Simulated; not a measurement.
# Refractive index and extinction of SnS₂

Berndtite-2T (SnS₂), trigonal, space group P3̄m1 (No. 164); a = 3.639 Å and c = 5.868 Å. The response was computed with PBE, for independent particles, on a mesh of 12 × 12 × 6 k-points, with Gaussian lines of 0.25 eV full width. The curves follow from the dielectric function for the field across the optic axis.

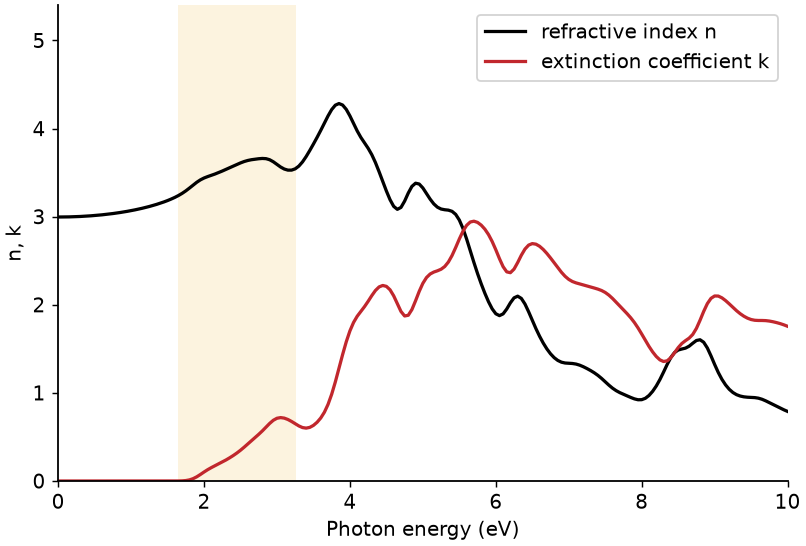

Far below the gap n is 3.00, and at 1 eV it has grown to 3.07. The smallest vertical gap on the mesh is 1.96 eV. n is largest at 3.9 eV, with 4.28. k, which sets how fast the wave dies away, is largest at 5.7 eV (2.95). Visible light is shaded.

Small bumps, above all near the onset, can be left over from the k-mesh. Excitons are missing, so measured absorption is stronger near its onset. Local fields are left out too. The smallest gap of all, 1.46 eV on the mesh, is indirect; the weak absorption that sets in there needs phonons and is missing here. PBE as a rule gives too small gaps, so direct absorption probably starts at a higher energy in the real crystal. Spin–orbit coupling, sizeable for Sn, isn't included.

Cost of the run (SCF and optical response, PBE, SnS2, 3 atoms, k-mesh 7×7×4, cutoff 420 eV, dense mesh 12×12×6): 24 s of wall time on 4 threads of Arm Neoverse V1, shared host.
